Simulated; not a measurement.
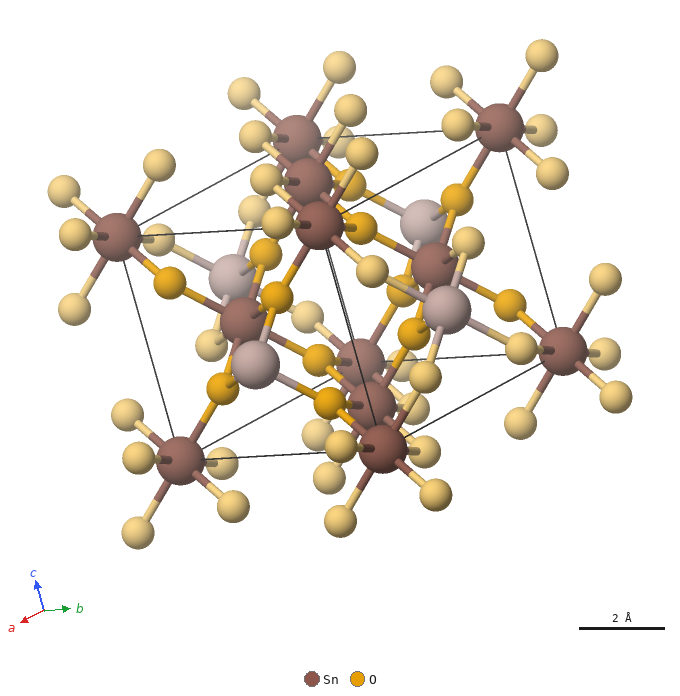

*The starting structure (ball-and-stick view of the cell of the calculation, seen at an oblique angle; neighbours outside the cell are drawn fainter). An atom can appear more than once, as a periodic image.*

Near neighbours in the periodic cell (some may lie outside the picture): Sn has 6 O at 2.04 to 2.05 Å; O has 3 Sn at 2.04 to 2.05 Å.

SnO2: geometry relaxation

SnO2 (12 atoms in the cell), computed with DFT LDA, scalar-relativistic, plane waves, PAW, no spin polarisation.

The structure derives from a Materials Project entry. It belongs to a series of runs on one base structure; here: 0 of 8 O sites taken by Te, cell and atoms relaxed.

The input:
```yaml
crystal:
  lattice:
    - [-4.721271456, 0.0, 3.1900194024]
    - [4.721271456, 0.0, 3.1900194024]
    - [0.0, 4.7242465029, -3.1900194024]
  atoms:
    - { symbol: Sn, position: [0.25, 0.75, 0.5] }
    - { symbol: Sn, position: [0.75, 0.25, 0.5] }
    - { symbol: Sn, position: [0.5, 0.5, 0.0] }
    - { symbol: Sn, position: [0.0, 0.0, 0.0] }
    - { symbol: O, position: [0.5005025847, 0.8060695439, 0.3065721286] }
    - { symbol: O, position: [0.0005025847, 0.3060695439, 0.3065721286] }
    - { symbol: O, position: [0.9439304561, 0.7494974153, 0.1934278714] }
    - { symbol: O, position: [0.4439304561, 0.2494974153, 0.1934278714] }
    - { symbol: O, position: [0.5560695439, 0.7505025847, 0.8065721286] }
    - { symbol: O, position: [0.0560695439, 0.2505025847, 0.8065721286] }
    - { symbol: O, position: [0.4994974153, 0.1939304561, 0.6934278714] }
    - { symbol: O, position: [0.9994974153, 0.6939304561, 0.6934278714] }
basis:
  ecutwfc: 420
kpoints:
  mp_grid: { grid: [8, 8, 8] }
hamiltonian:
  xc: lda
scf:
  occupations: { method: gaussian, width: 0.1 }
output:
  forces: true
  stress: true
  eigenvalues: true
relax:
  adjacent_minimum: "off"
  f_tol: 0.015
  max_steps: 60
  cell: { stress_tol: 0.15 }
```

Launched with:
```bash
dft run input.yaml --threads 2 --pin off --max-ram 5120MiB --backend cpu --events-out ev --progress --plain --runs-dir out
```

Output:
```
Engine: dft, aarch64-unknown-linux-gnu
Pseudopotentials: kind: paw
Pseudopotential: Sn, paw, valence charge 14, recommended cutoff 420 eV (normal), Sn.paw
Pseudopotential: O, paw, valence charge 6, recommended cutoff 420 eV (normal), O.paw
Functional definition: SPW92
  exchange = slater_x
  correlation = pw_c
Crystal: 12 atoms, lattice volume = 142.303 Å³
Basis set: ecut = 420 eV, 2795 PW (Γ)
Bands: 64, of which v1, the nominal top of the filled ones, is band 52 counted from 1 (51 counted from 0)
Symmetry: 16 space group operations
Space group: Pnnm (ITA 58), of the structure as read, at distance tolerance 5.2e-5 Å
k-points: 95 of 512
Non-local potential: Sn, projectors of the file, l = 0: 2, l = 1: 2, l = 2: 2, l = 3: 2
Non-local potential: O, projectors of the file, l = 0: 2, l = 1: 2, l = 2: 1
PAW form: soft (Blöchl's): semilocal exchange-correlation on the pseudo side does not see the compensation charge
PAW frozen core: Sn, regenerated for the run's functional, and the local potential with it (the file was generated under x = pbe(κ = 0.804, μ = 0.2195149727645171), c = pbe(β = 0.06672455060314922))
PAW frozen core: O, regenerated for the run's functional, and the local potential with it (the file was generated under x = pbe(κ = 0.804, μ = 0.2195149727645171), c = pbe(β = 0.06672455060314922))
PAW one-centre angular grid: Sn, 590 points (default); XC on 64 Gauss nodes
PAW one-centre angular grid: O, 110 points (default); XC on 64 Gauss nodes
Initial density: superposition of atomic densities (neutral atoms: chi_scale 0, normalization atom), corrected by the library's trained network
Initial wavefunctions: pseudopotential atomic-orbital guess
Functional: x = slater, c = lda
SCF iter   1: F=—  HF=-27960.853980 eV  |F-HF|=—  |Δ(HF+E_count)|=         —  Δρ=1.90e-2  dr2=4.27e-1  ethr=1.77e-3  ⟨swp⟩=6.1  Hψ=25603  notcnv=0  defer=95
preconditioner: auto → Resta (q_TF=auto, 2.589 Å⁻¹)  ε∞=3.7  [insulator: Δε(μ)=0.990 eV  Ē_g=19.436 eV  σ=0.100 eV  W_gap=1.00  n_scr=42 (ndim 8)  ℏωp=31.7 eV  f_vac=0.024  D(μ)=0.00/eV (n_scr^D=0)  ε∞_Penn≈3.7]
SCF iter   2: F=—  HF=-27960.731474 eV  |F-HF|=—  |Δ(HF+E_count)|=   1.23e-1  Δρ=4.98e-3  dr2=1.39e-2  ethr=4.11e-4  ⟨swp⟩=2.0  Hψ=9337  notcnv=0  defer=583
SCF iter   3: F=—  HF=-27960.726944 eV  |F-HF|=—  |Δ(HF+E_count)|=   4.53e-3  Δρ=2.17e-3  dr2=3.35e-3  ethr=1.34e-5  ⟨swp⟩=2.1  Hψ=8098  notcnv=0  defer=583
SCF iter   4: F=—  HF=-27960.725858 eV  |F-HF|=—  |Δ(HF+E_count)|=   1.09e-3  Δρ=3.77e-4  dr2=1.79e-4  ethr=3.22e-6  ⟨swp⟩=2.0  Hψ=10244  notcnv=0  defer=583
SCF iter   5: F=—  HF=-27960.725838 eV  |F-HF|=—  |Δ(HF+E_count)|=   2.00e-5  Δρ=8.83e-5  dr2=7.31e-6  ethr=1.72e-7  ⟨swp⟩=2.1  Hψ=7356  notcnv=0  defer=583
SCF iter   6: F=—  HF=-27960.725832 eV  |F-HF|=—  |Δ(HF+E_count)|=   6.57e-6  Δρ=1.82e-5  dr2=3.59e-7  ethr=7.03e-9  ⟨swp⟩=2.1  Hψ=7818  notcnv=0  defer=583
SCF iter   7: F=-27960.725832 eV  HF=-27960.725832 eV  |F-HF|=5.58e-9  |Δ(HF+E_count)|=   9.60e-8  Δρ=2.96e-6  dr2=6.93e-9  ethr=9.62e-11  ⟨swp⟩=12.4  Hψ=29867  notcnv=0
SCF 1 converged in 7 iterations: F = -27960.725832 eV  dr2 = 6.93e-9
  greatest PAW one-centre occupation: 0.998 electrons in one spin orbital (limit 2), on the Sn atom at site 1 (counted from 0), in its partial waves of l = 2
relax step   1: F+E_penalty+E_count = -27960.72583171 eV  Δ(F+E_penalty+E_count) = +0.000e0 eV  max|allowed force component| = 1.871e-3 eV/Å  Δτ_max = 0.0000 Å  P = -0.006 GPa  Ω = 142.303 Å³  (7 SCF iters, dr2 threshold 1.00e-7 eV, accepted)
Initial density: handed on by an earlier stage of this run
Initial wavefunctions: pseudopotential atomic-orbital guess (no wavefunctions were taken with the density)
iter 1 solved again at ethr=8.11e-8 eV; its pass at ethr=3.10e-3 eV (dr2=8.43e-5 eV) is discarded
SCF iter   1: F=—  HF=-27960.725833 eV  |F-HF|=—  |Δ(HF+E_count)|=         —  Δρ=2.46e-6  dr2=4.45e-9  ethr=8.11e-8  ⟨swp⟩=3.3  Hψ=42067  notcnv=0
eigensolver tolerance schedule: the retry pair's looser diagonalisation over-reported the residual by 18940.57 of it (diagonalisation noise at 0.98 of the residual, at the tolerance the schedule requests for it); recorded, not acted on — ethr = c·dr2/N_el stays at c = 1.0e-1
preconditioner: auto → Resta (q_TF=auto, 2.589 Å⁻¹)  ε∞=3.7  [insulator: Δε(μ)=1.161 eV  Ē_g=19.495 eV  σ=0.100 eV  W_gap=1.00  n_scr=42 (ndim 8)  ℏωp=31.7 eV  f_vac=0.017  D(μ)=0.00/eV (n_scr^D=0)  ε∞_Penn≈3.7]
SCF iter   2: F=—  HF=-27960.725832 eV  |F-HF|=—  |Δ(HF+E_count)|=   1.67e-6  Δρ=1.05e-6  dr2=1.15e-9  ethr=4.28e-12  ⟨swp⟩=3.9  Hψ=16260  notcnv=0
SCF iter   3: F=-27960.725832 eV  HF=-27960.725832 eV  |F-HF|=1.89e-10  |Δ(HF+E_count)|=  6.91e-11  Δρ=5.27e-7  dr2=3.48e-10  ethr=1.04e-12  ⟨swp⟩=9.4  Hψ=24795  notcnv=0
SCF 2 converged in 3 iterations: F = -27960.725832 eV  dr2 = 3.48e-10
relax step   2: F+E_penalty+E_count = -27960.72583171 eV  Δ(F+E_penalty+E_count) = -3.056e-9 eV  max|allowed force component| = 1.873e-3 eV/Å  Δτ_max = 0.0000 Å  P = -0.006 GPa  Ω = 142.303 Å³  stress off target by 3.11e-2 GPa  SCF on the basis re-selected at this cell (its energy is not comparable with the rows above)  (3 SCF iters)
```

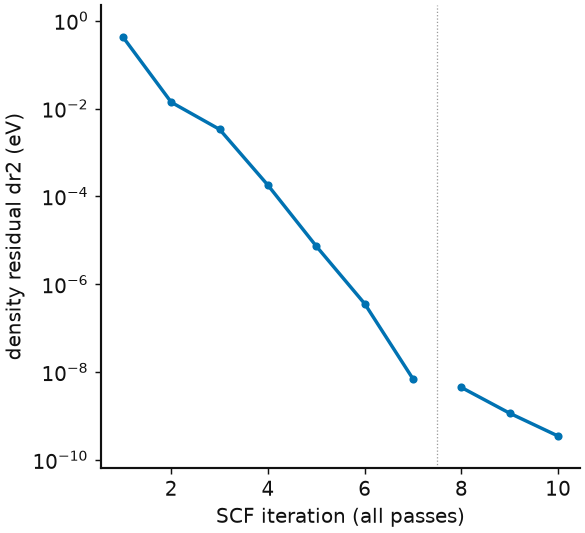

*Convergence of the self-consistent field: density residual dr2 against the SCF iteration. The dotted lines part the SCF passes of the relaxation: geometry steps, rejected trials and re-solves on a re-selected basis.*

The passes take 7 and 3 iterations.

```
basis re-selected at this cell: Δ(F+E_penalty+E_count) = -3.056e-9 eV, ΔP = +0.000 GPa vs the last step (what re-selecting the basis moved, of the pressure what is left beyond the Pulay correction that the steps carried, after the strain that the cell walked since its last selection, with what the two solves' SCF thresholds leave and, on support functions, any second-order correction that the steps lacked; it is no measure of the basis error at this ecutwfc). This SCF's stress stands 3.11e-2 GPa from its target on what of the cell is left free (relax.cell.stress_tol is 1.50e-1 GPa) and its largest allowed force component is 1.87e-3 eV/Å (relax.f_tol is 1.50e-2 eV/Å): within both
SCF converged after 3 iterations
Free energy (F): -27960.725832 eV
Harris-Foulkes:  -27960.725832 eV  (|F-HF|=1.89e-10)
Internal energy: -27960.725832 eV  (E = F + TS)
E sigma→0 (E₀):  -27960.725832 eV
Fermi energy:    9.825346 eV
--- Per-component energies (eV) ---
  E_band       = -254.430665
  E_kinetic    = 2163.262575
  E_local      = -5701.673475  (includes V_loc(G=0)·N_el)
  E_nonlocal   = 302.136283
  E_hartree    = 2950.298782
  E_xc         = -2084.185894
  E_vxc        = -1129.095528  (∫ρ·V_xc dr)
  E_paw        = -17205.592800  (= ΣΔE_a)
  E_vpaw       = -1789.679337  (= ΣTr[D̂ρ^β])
  E_aug_tail   = 0.020384  (compensation charges beyond the density's cutoff)
  E_ewald      = -8387.466653
  E_core_change = 2.474965  (= ΣΔE_core)
  E_smearing   = -0.000000  (= −TS)
  E_closure    = 0.000000  (closes the sum)
  Σ components = -27960.725832   (vs F -27960.725832, Δ=0.00e0)
--- Forces (eV/Å), atoms counted from 1 ---
  atom   1  Sn     0.00000000     0.00000000     0.00000000
  atom   2  Sn     0.00000000     0.00000000     0.00000000
  atom   3  Sn     0.00000000    -0.00000000    -0.00000000
  atom   4  Sn     0.00000000    -0.00000000    -0.00000000
  atom   5  O      0.00055093    -0.00187329     0.00000000
  atom   6  O      0.00055093    -0.00187329     0.00000000
  atom   7  O      0.00055093     0.00187329     0.00000000
  atom   8  O      0.00055093     0.00187329     0.00000000
  atom   9  O     -0.00055093    -0.00187329    -0.00000000
  atom  10  O     -0.00055093    -0.00187329     0.00000000
  atom  11  O     -0.00055093     0.00187329    -0.00000000
  atom  12  O     -0.00055093     0.00187329    -0.00000000
  max |Σ_I F_I| component: 8.67e-18 eV/Å
--- Stress (GPa, compression-positive) ---
       -0.018331      -0.000000       0.000000
       -0.000000      -0.029430       0.000000
        0.000000       0.000000       0.031111
  P = ⅓ Tr σ = -0.0055 GPa (-0.055 kbar)
--- Band table (eV; the first three rows and the last of 95) ---
  k-point 0: bands = ["-11.7766", "-11.5067", "-11.5067", "-11.0453", "-11.0453", "-11.0028", "-10.7205", "-10.7019", "-10.7017", "-10.6190", "-10.5634", "-10.5634", "-10.5598", "-10.4836", "-10.4836", "-10.4637", "-10.4454", "-10.4454", "-10.4431", "-10.4429", "-9.5562", "-7.5943", "-7.5932", "-7.5363", "-7.5363", "-6.1629", "-6.1629", "-5.7357", "0.9579", "1.0511", "1.0511", "4.0882", "4.0882", "5.0625", "5.0779", "5.1676", "6.0322", "6.6199", "6.6199", "6.8120", "6.8120", "7.1674", "7.3134", "7.9741", "7.9751", "8.2604", "8.2604", "8.3989", "8.3989", "8.4436", "8.4445", "9.2448", "10.4059", "13.9514", "13.9514", "15.1953", "15.3378", "15.3437", "17.9090", "17.9090", "19.3690", "19.5041", "20.0201", "20.0201"]
  k-point 1: bands = ["-11.7525", "-11.5453", "-11.5453", "-11.0292", "-10.9868", "-10.9868", "-10.7203", "-10.7005", "-10.7005", "-10.6411", "-10.5650", "-10.5650", "-10.5556", "-10.4835", "-10.4835", "-10.4667", "-10.4445", "-10.4444", "-10.4438", "-10.4438", "-9.5068", "-7.7097", "-7.6178", "-7.6178", "-7.4958", "-6.1082", "-6.1082", "-5.7663", "1.0600", "1.1591", "1.1591", "4.1328", "4.1328", "4.7882", "5.1458", "5.2296", "5.9114", "5.9114", "6.1260", "7.0627", "7.3980", "7.3980", "7.4252", "7.9784", "7.9903", "8.0925", "8.2053", "8.2053", "8.3512", "8.3512", "8.4556", "9.1594", "10.8391", "14.1161", "14.1161", "15.0564", "15.4054", "15.5075", "17.9004", "17.9004", "19.5410", "19.6579", "19.9418", "19.9418"]
  k-point 2: bands = ["-11.6814", "-11.6160", "-11.6160", "-11.1170", "-10.8663", "-10.8663", "-10.7195", "-10.6974", "-10.6973", "-10.6805", "-10.5676", "-10.5676", "-10.5439", "-10.4834", "-10.4834", "-10.4757", "-10.4482", "-10.4482", "-10.4400", "-10.4400", "-9.3565", "-8.0079", "-7.7974", "-7.7974", "-7.2306", "-5.9961", "-5.9961", "-5.8879", "1.3695", "1.4673", "1.4673", "4.1197", "4.1754", "4.1754", "5.1778", "5.1778", "5.3809", "5.4097", "6.3942", "6.7912", "7.4222", "7.5928", "7.7127", "7.7127", "7.9895", "8.0135", "8.2054", "8.2054", "8.2462", "8.2462", "8.4867", "8.9439", "11.7157", "14.5771", "14.5771", "14.7802", "15.6143", "15.7821", "17.7791", "17.7791", "19.8794", "19.9172", "19.9172", "20.0969"]
  k-point 94: bands = ["-11.5168", "-11.5168", "-11.4918", "-11.4918", "-11.0278", "-11.0278", "-10.7047", "-10.7047", "-10.6933", "-10.6933", "-10.5603", "-10.5603", "-10.5026", "-10.5026", "-10.4910", "-10.4910", "-10.4521", "-10.4521", "-10.4417", "-10.4417", "-7.7422", "-7.7422", "-7.7327", "-7.7327", "-7.6722", "-7.6722", "-6.0720", "-6.0720", "1.8532", "1.8532", "3.6941", "3.6941", "4.8970", "4.8970", "5.2435", "5.2435", "5.4273", "5.4273", "6.1318", "6.1318", "6.5440", "6.5440", "7.1868", "7.1868", "7.5228", "7.5228", "7.8905", "7.8905", "7.9627", "7.9627", "8.3321", "8.3321", "13.9641", "13.9641", "15.2913", "15.2913", "16.5798", "16.5798", "18.7968", "18.7968", "19.6621", "19.6621", "20.0798", "20.0798"]
--- Relaxed structure (1 steps of the walk, 1 accepted, 1 SCFs on fresh bases) ---
  F+E_penalty+E_count = -27960.72583171 eV   max|allowed force component| = 1.873e-3 eV/Å   (the final SCF, on the basis selected at the relaxed cell)
  cell:  # Å, volume = 142.3033 Å³
    - [-4.721271456, 0.0, 3.1900194024]
    - [4.721271456, 0.0, 3.1900194024]
    - [0.0, 4.7242465029, -3.1900194024]
  atoms:
    - { symbol: Sn, position: [0.25, 0.75, 0.49999999999999994] }
    - { symbol: Sn, position: [0.75, 0.25, 0.49999999999999994] }
    - { symbol: Sn, position: [0.5, 0.5, 0.0] }
    - { symbol: Sn, position: [0.0, 0.0, 0.0] }
    - { symbol: O, position: [0.5005025846999998, 0.8060695438999999, 0.30657212859999994] }
    - { symbol: O, position: [0.0005025847000000098, 0.3060695439, 0.30657212859999994] }
    - { symbol: O, position: [0.9439304560999999, 0.7494974152999999, 0.19342787139999998] }
    - { symbol: O, position: [0.4439304560999999, 0.24949741529999991, 0.19342787139999998] }
    - { symbol: O, position: [0.5560695438999999, 0.7505025846999999, 0.8065721285999999] }
    - { symbol: O, position: [0.05606954389999996, 0.2505025847, 0.8065721285999999] }
    - { symbol: O, position: [0.4994974153, 0.19393045610000006, 0.6934278714] }
    - { symbol: O, position: [0.9994974153, 0.6939304560999999, 0.6934278714] }
```

Trajectory as extended XYZ (Å, eV, eV/Å), 2 frames, from step=1 to step=2:
```
12
Lattice="-4.7213 0.0000 3.1900 4.7213 0.0000 3.1900 0.0000 4.7242 -3.1900" Properties=species:S:1:pos:R:3:forces:R:3 step=1 energy=-27960.72583 pressure_GPa=-0.01
Sn    2.3606    2.3621    1.5950    0.0000   0.0000   0.0000
Sn   -2.3606    2.3621    1.5950    0.0000   0.0000   0.0000
Sn    0.0000    0.0000    3.1900    0.0000   0.0000   0.0000
Sn    0.0000    0.0000    0.0000    0.0000   0.0000   0.0000
O     1.4427    1.4483    3.1900    0.0006  -0.0019   0.0000
O     1.4427    1.4483    0.0000    0.0006  -0.0019   0.0000
O    -0.9180    0.9138    4.7850    0.0006   0.0019   0.0000
O    -0.9180    0.9138    1.5950    0.0006   0.0019   0.0000
O     0.9180    3.8104    1.5950   -0.0006  -0.0019   0.0000
O     0.9180    3.8104   -1.5950   -0.0006  -0.0019   0.0000
O    -1.4427    3.2759    0.0000   -0.0006   0.0019   0.0000
O    -1.4427    3.2759    3.1900   -0.0006   0.0019   0.0000
12
Lattice="-4.7213 0.0000 3.1900 4.7213 0.0000 3.1900 0.0000 4.7242 -3.1900" Properties=species:S:1:pos:R:3:forces:R:3 step=2 energy=-27960.72583 pressure_GPa=-0.01
Sn    2.3606    2.3621    1.5950    0.0000   0.0000   0.0000
Sn   -2.3606    2.3621    1.5950    0.0000   0.0000   0.0000
Sn    0.0000    0.0000    3.1900    0.0000   0.0000   0.0000
Sn    0.0000    0.0000    0.0000    0.0000   0.0000   0.0000
O     1.4427    1.4483    3.1900    0.0006  -0.0019   0.0000
O     1.4427    1.4483    0.0000    0.0006  -0.0019   0.0000
O    -0.9180    0.9138    4.7850    0.0006   0.0019   0.0000
O    -0.9180    0.9138    1.5950    0.0006   0.0019   0.0000
O     0.9180    3.8104    1.5950   -0.0006  -0.0019   0.0000
O     0.9180    3.8104   -1.5950   -0.0006  -0.0019   0.0000
O    -1.4427    3.2759    0.0000   -0.0006   0.0019   0.0000
O    -1.4427    3.2759    3.1900   -0.0006   0.0019   0.0000
```

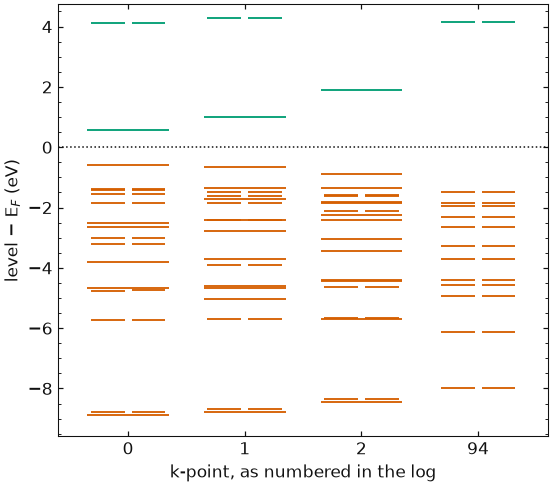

*Kohn–Sham levels near the Fermi level (dotted) at the few k-points that the log prints; levels within 0.02 eV of each other stand side by side.*

Among these points the highest filled and lowest empty levels are 1.16 eV apart, which is the gap on the mesh.

Results in brief:

- outcome: converged
- space group (tolerance 0.01 Å): P4₂/mnm (136)
- electrons treated: 104
- free energy: −27960.7258 eV
- Fermi energy: 9.825 eV
- gap on the k-point mesh: 1.16 eV
- pressure: −0.01 GPa
- final volume: 142.30 Å³
- largest force (length of the vector) at the end: 0.002 eV/Å
- final cell: a = 5.698 Å, b = 5.698 Å, c = 5.700 Å, α = 108.26°, β = 108.26°, γ = 111.91°
- hardware: 2 threads of Arm Neoverse V1, 24 GiB of memory available, shared host
- wall time: 65 s (CPU time 2.2 min)
- peak memory: 0.83 GiB
